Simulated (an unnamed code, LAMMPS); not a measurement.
# Liquid diethyl ether at 300 K (75 atoms) in motion

How do the atoms of liquid diethyl ether at 300 K (75 atoms) move, and what local order do they keep?

Main program and level: unnamed code; Kohn-Sham DFT, LDA, PAW (set soft_2), plane waves.

## Step 1: The structure

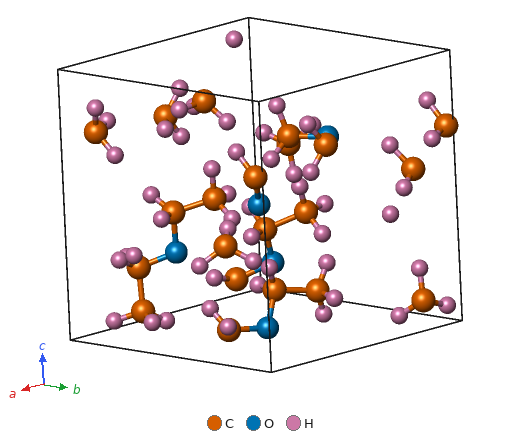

The cell as given, slightly off an axis (carbon orange, oxygen blue, hydrogen pink). Bonds to atoms that aren't drawn are left out. Some periodic images of atoms are drawn too.

The cell holds 75 atoms: 20 C, 5 O and 50 H. Cell: a = 9.535 Å, b = 9.535 Å, c = 9.535 Å, α = 90.0°, β = 90.0°, γ = 90.0°. 5 diethyl ether placed at random, at 0.71 g/cm³; overlaps pushed apart, then 10 ps at 450 K with MMFF94 bonds, angles, torsions, charges and radii (Halgren, J. Comput. Chem. 17, 490 (1996)) in harmonic and 12-6 forms. Snapshot after 20 ps at 300 K and fixed volume.

What the set-up can't give: The network of contacts between molecules at the start is that of the classical potential that made the cell. The functional has no dispersion term, which matters for the binding between molecules or layers, where LDA binds through overlap of densities alone. The density was typed from a rule of thumb and may lie off the real one at this temperature. Sampling is at Γ alone, for a cell whose shortest periodic width is 10 Å.

## Step 2: The classical run that made the cell

A classical potential supplies the starting structure, since it reaches far longer times than DFT.

This step: classical MD, MMFF94 bonds, angles, torsions, charges and radii (Halgren, J. Comput. Chem. 17, 490 (1996)) in harmonic and 12-6 forms (LAMMPS 22 Jul 2025 - Update 4).

File in.lmp:

```
# liquid diethyl ether
units real
atom_style full
boundary p p p
bond_style harmonic
angle_style harmonic
dihedral_style opls
improper_style harmonic
special_bonds lj 0 0 0.5 coul 0 0 0.75
read_data data.lmp
neigh_modify delay 0 every 1 check yes one 4000
comm_modify cutoff 12.0
timestep 0.5
thermo_style custom step time temp pe press density
thermo_modify norm yes
# push overlapping molecules apart
pair_style soft 2.6
pair_coeff * * 0.0
variable a equal ramp(1,60)
fix ad all adapt 1 pair soft a * * v_a
velocity all create 450 276627 mom yes dist gaussian
fix lim all nve/limit 0.03
fix lan all langevin 450 450 50 276628 zero yes
thermo 1000
run 3000 post no
unfix ad
pair_style lj/cut/coul/long 8.6
pair_modify mix arithmetic tail yes
pair_coeff 1 1 0.0678 3.3680   # C
pair_coeff 2 2 0.0763 3.0430   # O
pair_coeff 3 3 0.0216 2.5400   # H
kspace_style pppm 1.0e-4
thermo 100
minimize 1e-5 1e-3 300 3000
# [... 15 lines left out ...]
compute msd all msd com yes
thermo 5000
fix md all nvt temp 300 300 100
run 20000 post no
print "== T300: mean square displacement over the hold $(c_msd[4]:%.2f) A^2"
unfix md
uncompute msd
write_dump all custom T300.dump id type xs ys zs modify sort id
```

Launch:

```bash
lmp -in in.lmp -log none -nocite
```

Numbers of over 12 decimals in the logs are rounded to 6 here.

Output:

```text
LAMMPS (22 Jul 2025 - Update 4)
Reading data file ...
  orthogonal box = (0 0 0) to (9.53465 9.53465 9.53465)
  75 atoms
  orthogonal box = (0 0 0) to (9.53465 9.53465 9.53465)
  70 bonds
  125 angles
  120 dihedrals
WARNING: Bond/angle/dihedral extent > half of periodic box length
   Step          Time           Temp          PotEng         Press         Density
         0   0              450            0.40935864     2209.7787      0.70999908
      1000   500            528.13984      1.2674671      3722.8992      0.70999908
      2000   1000           469.56556      1.3288339      11292.592      0.70999908
      3000   1500           414.8212       1.5541664      20736.99       0.70999908
WARNING: Bond/angle/dihedral extent > half of periodic box length
PPPM initialization ...
  G vector (1/distance) = 0.29299176
  grid = 5 5 5
[... 31 lines left out ...]
WARNING: Bond/angle/dihedral extent > half of periodic box length
   Step          Time           Temp          PotEng         Press         Density
[... 4 lines left out ...]
WARNING: Bond/angle/dihedral extent > half of periodic box length
WARNING: Bond/angle/dihedral extent > half of periodic box length
   Step          Time           Temp          PotEng         Press         Density
[... 2 lines left out ...]
     25000   24000          334.55013      0.33236818     3463.2666      0.70999908
     30000   29000          255.0384       0.27441642     4385.3634      0.70999908
     35000   34000          270.97807      0.29526015    -838.98468      0.70999908
     37000   36000          265.49853      0.23240447    -1836.1418      0.70999908
WARNING: Bond/angle/dihedral extent > half of periodic box length
== T300: mean square displacement over the hold 38.17 A^2
```

The input also reads data.lmp (atoms, bonds and types; not printed here).

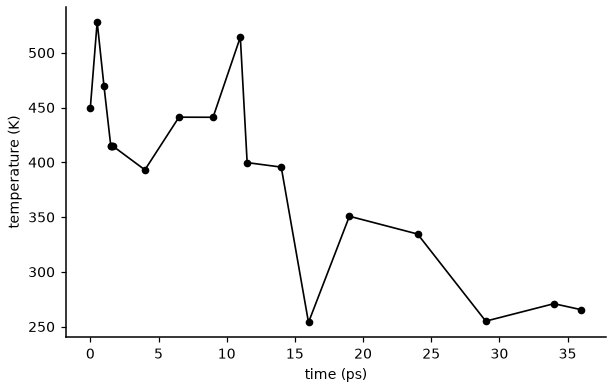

Temperature, plotted against time.

## Step 3: Dynamics at 300 K

A Langevin thermostat couples each atom to a heat bath, at the price of damped dynamics. The time step is 0.5 fs, short enough for the stretching of bonds to hydrogen.

File input.yaml:

```yaml
crystal:
  lattice:
    - [9.53465, 0.0, 0.0]
    - [0.0, 9.53465, 0.0]
    - [0.0, 0.0, 9.53465]
  atoms:
    - { symbol: C, position: [0.90982, 0.08928, 0.76188] }
    - { symbol: C, position: [0.00141, 0.96622, 0.71679] }
    - { symbol: O, position: [0.93226, 0.91155, 0.59629] }
    - { symbol: C, position: [0.00547, 0.79476, 0.53692] }
    - { symbol: C, position: [0.92773, 0.72963, 0.41962] }
    - { symbol: H, position: [0.94988, 0.13118, 0.86349] }
    - { symbol: H, position: [0.80579, 0.04791, 0.77848] }
    - { symbol: H, position: [0.90097, 0.17142, 0.68424] }
    - { symbol: H, position: [0.10781, 0.99553, 0.69251] }
    - { symbol: H, position: [0.00142, 0.87728, 0.79961] }
    - { symbol: H, position: [0.03947, 0.71704, 0.62227] }
    - { symbol: H, position: [0.09666, 0.83266, 0.48959] }
    - { symbol: H, position: [0.87628, 0.81587, 0.36512] }
    - { symbol: H, position: [0.84462, 0.66472, 0.4613] }
    - { symbol: H, position: [0.00183, 0.66709, 0.35383] }
    - { symbol: C, position: [0.11735, 0.35638, 0.34735] }
    - { symbol: C, position: [0.20413, 0.23179, 0.28522] }
    - { symbol: O, position: [0.15208, 0.21287, 0.15019] }
    - { symbol: C, position: [0.23142, 0.10233, 0.09013] }
    - { symbol: C, position: [0.15561, 0.96098, 0.10016] }
    - { symbol: H, position: [0.12911, 0.44452, 0.27939] }
    - { symbol: H, position: [0.16025, 0.37248, 0.45112] }
    - { symbol: H, position: [0.0014, 0.3401, 0.35316] }
    - { symbol: H, position: [0.31338, 0.26786, 0.2827] }
    - { symbol: H, position: [0.18282, 0.1406, 0.35294] }
    - { symbol: H, position: [0.34111, 0.09853, 0.11578] }
    - { symbol: H, position: [0.22517, 0.14071, 0.97988] }
    - { symbol: H, position: [0.19504, 0.87453, 0.04089] }
    - { symbol: H, position: [0.04108, 0.96821, 0.06077] }
    - { symbol: H, position: [0.14258, 0.93621, 0.21301] }
    - { symbol: C, position: [0.57516, 0.34336, 0.48179] }
    - { symbol: C, position: [0.67814, 0.23405, 0.43805] }
    - { symbol: O, position: [0.65876, 0.2213, 0.28538] }
    - { symbol: C, position: [0.75129, 0.11921, 0.23544] }
    - { symbol: C, position: [0.76454, 0.14379, 0.07879] }
    - { symbol: H, position: [0.46993, 0.3089, 0.47539] }
    - { symbol: H, position: [0.58748, 0.43935, 0.42256] }
    - { symbol: H, position: [0.59427, 0.3565, 0.59745] }
    - { symbol: H, position: [0.78467, 0.27684, 0.43912] }
    - { symbol: H, position: [0.68449, 0.13423, 0.49206] }
    - { symbol: H, position: [0.70126, 0.01336, 0.25329] }
    - { symbol: H, position: [0.85325, 0.1224, 0.28249] }
    - { symbol: H, position: [0.82004, 0.24109, 0.05952] }
    - { symbol: H, position: [0.65732, 0.15454, 0.02485] }
    - { symbol: H, position: [0.81924, 0.05038, 0.04226] }
    - { symbol: C, position: [0.46525, 0.01214, 0.72556] }
    - { symbol: C, position: [0.53158, 0.87195, 0.73588] }
    - { symbol: O, position: [0.41858, 0.77387, 0.73242] }
    - { symbol: C, position: [0.48002, 0.63913, 0.73073] }
    - { symbol: C, position: [0.3749, 0.53336, 0.66906] }
    - { symbol: H, position: [0.39911, 0.02174, 0.64019] }
    - { symbol: H, position: [0.55043, 0.08939, 0.70428] }
    - { symbol: H, position: [0.4058, 0.03208, 0.82033] }
    - { symbol: H, position: [0.60307, 0.85999, 0.64693] }
    - { symbol: H, position: [0.60559, 0.85756, 0.8239] }
    - { symbol: H, position: [0.50217, 0.60762, 0.84357] }
    - { symbol: H, position: [0.57444, 0.63689, 0.66306] }
    - { symbol: H, position: [0.36732, 0.54754, 0.55738] }
    - { symbol: H, position: [0.26907, 0.55637, 0.72104] }
    - { symbol: H, position: [0.39326, 0.43101, 0.70135] }
    - { symbol: C, position: [0.81214, 0.5435, 0.911] }
    - { symbol: C, position: [0.77546, 0.57984, 0.06358] }
    - { symbol: O, position: [0.64228, 0.64529, 0.05387] }
    - { symbol: C, position: [0.55878, 0.60805, 0.17445] }
    - { symbol: C, position: [0.42538, 0.69356, 0.1563] }
    - { symbol: H, position: [0.77713, 0.62059, 0.83816] }
    - { symbol: H, position: [0.76398, 0.44578, 0.8712] }
    - { symbol: H, position: [0.92788, 0.52994, 0.90046] }
    - { symbol: H, position: [0.77707, 0.49218, 0.13285] }
    - { symbol: H, position: [0.85775, 0.65632, 0.0998] }
    - { symbol: H, position: [0.60901, 0.63598, 0.26875] }
    - { symbol: H, position: [0.52856, 0.49708, 0.17331] }
    - { symbol: H, position: [0.35604, 0.68026, 0.24362] }
    - { symbol: H, position: [0.37563, 0.67076, 0.05731] }
    - { symbol: H, position: [0.45398, 0.80471, 0.14607] }
kpoints:
  mp_grid: { grid: [1, 1, 1] }
hamiltonian:
  xc: lda
scf:
  occupations: { method: fixed }
output:
  forces: true
md:
  timestep: 0.5
  n_steps: 800
  ensemble: nvt_langevin
  temperature: 300
  initial_velocities: maxwell_boltzmann
  seed: 4744
```

Launch:

```bash
dft run input.yaml --threads 4 --pin off --max-ram 8192MiB --backend cpu --events-out ev --progress --plain --runs-dir out
```

Output:

```text
Warning: md: disabling space-group detection — thermal motion breaks the input geometry's symmetry, so no spatial operation reduces the k-mesh or symmetrises the density; time reversal is kept, so that k and −k are solved as one point where they differ and the mesh holds both, and exact exchange and, on two spinor components, a DFT+U term hold to it where the run has them: [...]
Engine: dft, aarch64-unknown-linux-gnu
Pseudopotentials: kind: paw
Pseudopotential: C, paw, valence charge 4, recommended cutoff 420 eV (normal), C.paw
Pseudopotential: O, paw, valence charge 6, recommended cutoff 420 eV (normal), O.paw
Pseudopotential: H, paw, valence charge 1, recommended cutoff 420 eV (normal), H.paw
Functional definition: SPW92
  exchange = slater_x
  correlation = pw_c
Crystal: 75 atoms, lattice volume = 866.791 Å³
Basis set: ecut = 420 eV, 16879 PW (Γ)
Bands: 155, of which v1, the nominal top of the filled ones, is band 80 counted from 1 (79 counted from 0)
Symmetry: 1 space group operations
k-points: 1
Non-local potential: C, projectors of the file, l = 0: 2, l = 1: 2, l = 2: 1
Non-local potential: O, projectors of the file, l = 0: 2, l = 1: 2, l = 2: 1
Non-local potential: H, projectors of the file, l = 0: 2, l = 1: 1
PAW form: soft (Blöchl's): semilocal exchange-correlation on the pseudo side does not see the compensation charge
PAW frozen core: C, regenerated for the run's functional, and the local potential with it (the file was generated under x = pbe(κ = 0.804, μ = 0.219515), c = pbe(β = 0.066725))
PAW frozen core: O, regenerated for the run's functional, and the local potential with it (the file was generated under x = pbe(κ = 0.804, μ = 0.219515), c = pbe(β = 0.066725))
PAW one-centre angular grid: C, 110 points (default); XC on 64 Gauss nodes
PAW one-centre angular grid: O, 110 points (default); XC on 64 Gauss nodes
PAW one-centre angular grid: H, 110 points (default); XC on 64 Gauss nodes
Initial density: superposition of atomic densities (neutral atoms: chi_scale 0, normalization atom), corrected by the library's trained network
Initial wavefunctions: pseudopotential atomic-orbital guess
Functional: x = slater, c = lda
SCF iter   1: F=—  HF=-8417.611020 eV  |F-HF|=—  |Δ(HF+E_count)|=         —  Δρ=8.84e-3  dr2=5.39e-1  ethr=1.77e-3  ⟨swp⟩=5.0  Hψ=499  notcnv=0  defer=72
preconditioner: auto → Resta (q_TF=auto, 2.059 Å⁻¹)  ε∞=2.1  [insulator: Δε(μ)=4.279 eV  Ē_g=14.437 eV  n_scr=122 (ndim 8)  ℏωp=15.4 eV  f_vac=0.310  ε∞_Penn≈2.1]
SCF iter   2: F=—  HF=-8417.466040 eV  |F-HF|=—  |Δ(HF+E_count)|=   1.45e-1  Δρ=3.37e-3  dr2=8.06e-2  ethr=3.37e-4  ⟨swp⟩=3.0  Hψ=241  notcnv=0  defer=73
SCF iter   3: F=—  HF=-8417.456047 eV  |F-HF|=—  |Δ(HF+E_count)|=   9.99e-3  Δρ=1.14e-3  dr2=1.11e-2  ethr=5.04e-5  ⟨swp⟩=3.0  Hψ=144  notcnv=0  defer=17
automatic band count: iteration 3 solves 99 bands in place of 155: the levels show a gap, and the empty bands left out lie too high to hold charge; the band table lists the bands solved (type scf.n_extra_bands for more)
SCF iter   4: F=—  HF=-8417.458918 eV  |F-HF|=—  |Δ(HF+E_count)|=   2.87e-3  Δρ=5.95e-4  dr2=2.96e-3  ethr=6.96e-6  ⟨swp⟩=4.0  Hψ=171  notcnv=0  defer=17
SCF iter   5: F=—  HF=-8417.459208 eV  |F-HF|=—  |Δ(HF+E_count)|=   2.89e-4  Δρ=1.61e-4  dr2=3.67e-4  ethr=1.85e-6  ⟨swp⟩=2.0  Hψ=168  notcnv=0  defer=17
SCF iter   6: F=—  HF=-8417.459645 eV  |F-HF|=—  |Δ(HF+E_count)|=   4.37e-4  Δρ=4.17e-5  dr2=2.60e-5  ethr=2.29e-7  ⟨swp⟩=2.0  Hψ=164  notcnv=0  defer=17
SCF iter   7: F=—  HF=-8417.460465 eV  |F-HF|=—  |Δ(HF+E_count)|=   8.21e-4  Δρ=2.29e-5  dr2=4.66e-6  ethr=1.63e-8  ⟨swp⟩=2.0  Hψ=179  notcnv=0  defer=17
SCF iter   8: F=—  HF=-8417.460467 eV  |F-HF|=—  |Δ(HF+E_count)|=   1.94e-6  Δρ=8.92e-6  dr2=6.21e-7  ethr=2.91e-9  ⟨swp⟩=2.0  Hψ=165  notcnv=0  defer=17
SCF iter   9: F=—  HF=-8417.460468 eV  |F-HF|=—  |Δ(HF+E_count)|=   4.23e-7  Δρ=3.13e-6  dr2=9.68e-8  ethr=3.88e-10  ⟨swp⟩=2.0  Hψ=165  notcnv=0  defer=17
SCF iter  10: F=-8417.460468 eV  HF=-8417.460468 eV  |F-HF|=1.40e-8  |Δ(HF+E_count)|=   8.66e-8  Δρ=6.38e-7  dr2=6.40e-9  ethr=4.69e-11  ⟨swp⟩=4.0  Hψ=317  notcnv=0
SCF 1 converged in 10 iterations: F = -8417.460468 eV  dr2 = 6.40e-9
  greatest PAW one-centre occupation: 0.861 electrons in one spin orbital (limit 2), on the O atom at site 17 (counted from 0), in its partial waves of l = 0
md step     0: t =     0.00 fs  T =   296.0 K  F+E_penalty+E_count = -8417.46046791 eV  E_kin = 2.869572 eV  (10 SCF iters)
[... from here on, the SCF cycles and remarks between the steps are left out ...]
md step     1: t =     0.50 fs  T =   288.5 K  F+E_penalty+E_count = -8417.41094502 eV  E_kin = 2.796823 eV  (8 SCF iters)
md step     2: t =     1.00 fs  T =   287.9 K  F+E_penalty+E_count = -8417.39534801 eV  E_kin = 2.790905 eV  (8 SCF iters)
md step     3: t =     1.50 fs  T =   289.6 K  F+E_penalty+E_count = -8417.41846413 eV  E_kin = 2.807280 eV  (8 SCF iters)
md step     4: t =     2.00 fs  T =   291.1 K  F+E_penalty+E_count = -8417.47258615 eV  E_kin = 2.822301 eV  (8 SCF iters)
md step     5: t =     2.50 fs  T =   305.0 K  F+E_penalty+E_count = -8417.54345665 eV  E_kin = 2.957057 eV  (5 SCF iters)
md step     6: t =     3.00 fs  T =   312.4 K  F+E_penalty+E_count = -8417.60654323 eV  E_kin = 3.028365 eV  (5 SCF iters)
md step     7: t =     3.50 fs  T =   313.4 K  F+E_penalty+E_count = -8417.63478519 eV  E_kin = 3.037997 eV  (5 SCF iters)
md step     8: t =     4.00 fs  T =   311.0 K  F+E_penalty+E_count = -8417.61868760 eV  E_kin = 3.014628 eV  (5 SCF iters)
md step     9: t =     4.50 fs  T =   306.4 K  F+E_penalty+E_count = -8417.56227137 eV  E_kin = 2.970536 eV  (5 SCF iters)
md step    10: t =     5.00 fs  T =   295.8 K  F+E_penalty+E_count = -8417.47837992 eV  E_kin = 2.867521 eV  (8 SCF iters)
md step    11: t =     5.50 fs  T =   285.9 K  F+E_penalty+E_count = -8417.39696980 eV  E_kin = 2.772107 eV  (5 SCF iters)
md step    12: t =     6.00 fs  T =   279.1 K  F+E_penalty+E_count = -8417.35719090 eV  E_kin = 2.706078 eV  (5 SCF iters)
md step    13: t =     6.50 fs  T =   280.7 K  F+E_penalty+E_count = -8417.37788985 eV  E_kin = 2.721573 eV  (5 SCF iters)
md step    14: t =     7.00 fs  T =   287.0 K  F+E_penalty+E_count = -8417.45022950 eV  E_kin = 2.782774 eV  (5 SCF iters)
md step    15: t =     7.50 fs  T =   298.4 K  F+E_penalty+E_count = -8417.54731854 eV  E_kin = 2.893105 eV  (5 SCF iters)
md step    16: t =     8.00 fs  T =   309.3 K  F+E_penalty+E_count = -8417.63929941 eV  E_kin = 2.998554 eV  (5 SCF iters)
md step    17: t =     8.50 fs  T =   315.4 K  F+E_penalty+E_count = -8417.69948727 eV  E_kin = 3.057960 eV  (5 SCF iters)
md step    18: t =     9.00 fs  T =   312.2 K  F+E_penalty+E_count = -8417.71407387 eV  E_kin = 3.026773 eV  (5 SCF iters)
md step    19: t =     9.50 fs  T =   315.2 K  F+E_penalty+E_count = -8417.69094652 eV  E_kin = 3.055611 eV  (5 SCF iters)
md step    20: t =    10.00 fs  T =   312.6 K  F+E_penalty+E_count = -8417.64310768 eV  E_kin = 3.030655 eV  (8 SCF iters)
md step    21: t =    10.50 fs  T =   304.8 K  F+E_penalty+E_count = -8417.58459029 eV  E_kin = 2.954646 eV  (5 SCF iters)
md step    22: t =    11.00 fs  T =   296.0 K  F+E_penalty+E_count = -8417.52254258 eV  E_kin = 2.869594 eV  (5 SCF iters)
md step    23: t =    11.50 fs  T =   297.2 K  F+E_penalty+E_count = -8417.47760966 eV  E_kin = 2.880747 eV  (5 SCF iters)
[...]
md step   793: t =   396.50 fs  T =   253.8 K  F+E_penalty+E_count = -8417.69373877 eV  E_kin = 2.460565 eV  (5 SCF iters)
md step   794: t =   397.00 fs  T =   248.0 K  F+E_penalty+E_count = -8417.70641179 eV  E_kin = 2.404464 eV  (5 SCF iters)
md step   795: t =   397.50 fs  T =   248.3 K  F+E_penalty+E_count = -8417.74198094 eV  E_kin = 2.407288 eV  (5 SCF iters)
md step   796: t =   398.00 fs  T =   252.0 K  F+E_penalty+E_count = -8417.80655994 eV  E_kin = 2.442607 eV  (5 SCF iters)
md step   797: t =   398.50 fs  T =   262.9 K  F+E_penalty+E_count = -8417.90014535 eV  E_kin = 2.548969 eV  (5 SCF iters)
md step   798: t =   399.00 fs  T =   274.3 K  F+E_penalty+E_count = -8418.00633569 eV  E_kin = 2.658839 eV  (5 SCF iters)
md step   799: t =   399.50 fs  T =   285.0 K  F+E_penalty+E_count = -8418.11568907 eV  E_kin = 2.763346 eV  (5 SCF iters)
md step   800: t =   400.00 fs  T =   296.8 K  F+E_penalty+E_count = -8418.21988607 eV  E_kin = 2.877670 eV  (8 SCF iters)
SCF converged after 8 iterations
Free energy (F): -8418.219886 eV
Harris-Foulkes:  -8418.219886 eV  (|F-HF|=1.36e-8)
Internal energy: -8418.219886 eV  (E = F + TS)
E sigma→0 (E₀):  -8418.219886 eV
Fermi energy:    -2.048927 eV
--- Per-component energies (eV) ---
  E_band       = -1399.088500
  E_kinetic    = 3380.471933
  E_local      = -13046.097223  (includes V_loc(G=0)·N_el)
  E_nonlocal   = 895.744062
  E_hartree    = 4977.924600
  E_xc         = -1744.224499
  E_vxc        = -2211.335751  (∫ρ·V_xc dr)
  E_paw        = -2601.949815  (= ΣΔE_a)
  E_vpaw       = -373.670927  (= ΣTr[D̂ρ^β])
  E_aug_tail   = -0.053033  (compensation charges beyond the density's cutoff)
  E_ewald      = -281.777169
  E_core_change = 1.741258  (= ΣΔE_core)
  E_smearing   = -0.000000  (= −TS)
  E_closure    = -0.000000  (closes the sum)
  Σ components = -8418.219886   (vs F -8418.219886, Δ=0.00e0)
--- Forces (eV/Å), atoms counted from 1 ---
  atom   1  C     -1.46737683    -0.84448864     0.53221969
  atom   2  C      0.21403759    -0.51607786     0.98974942
  atom   3  O      0.53474680    -1.25486275    -0.77811425
  atom   4  C      0.24876315     1.69592884     0.00884188
  atom   5  C      0.07813340    -1.49774442     0.55581821
  atom   6  H      0.03913614    -0.28725202     0.27063041
  atom   7  H      0.81879166     0.38956696     0.17558546
  atom   8  H      0.46273310     0.92898983    -1.01530433
  atom   9  H     -0.72809475     0.11288405    -0.42826799
  atom  10  H      0.21789429     0.47256337    -0.09527144
  atom  11  H     -0.32134680    -0.49548715     0.30966330
  atom  12  H      0.02738584    -0.17472500    -0.29993683
  atom  13  H      0.25712657     0.92100110    -0.78829808
  atom  14  H     -0.57371173    -0.06407114     0.00782112
[...]
atom  74  H      0.28019022     0.11215315     0.29917794
  atom  75  H      0.53935036     0.32219461    -0.27632655
  max |Σ_I F_I| component: 8.20e-5 eV/Å
--- MD trajectory: 800 steps, t = 0.0 → 400.0 fs ---
  final state: T = 296.8 K   F+E_penalty+E_count = -8418.21988607 eV   E_kin = 2.877670 eV
```

It took 15 min on 4 threads of Arm Neoverse V2, shared host; peak memory 0.65 GiB; 56 min of CPU time.

In the SCF lines HF is the Harris–Foulkes energy and dr2 the Hartree energy of the density residual, in eV; the loop may stop once dr2 is under the threshold and the program's other checks hold. Hψ counts applications of the Hamiltonian.

The program notes that it switched symmetry off.

(Continued in part 2 of 3.)

[Logs are printed without paths, hosts, clocks, repeated set-up lines and the standing remarks that a program may print on its own settings, such as how far it seeks lower states.]

[Hosts, paths, dates, database ids (printed as entryN), source tags and the programs' standing remarks are cut or masked in the printed files.]

[The MMFF94 radii named for the starting cell were scaled by 0.96; in molecules described by MMFF94, hydrogen bound to N, O or S took a small fixed 12-6 site in their place.]
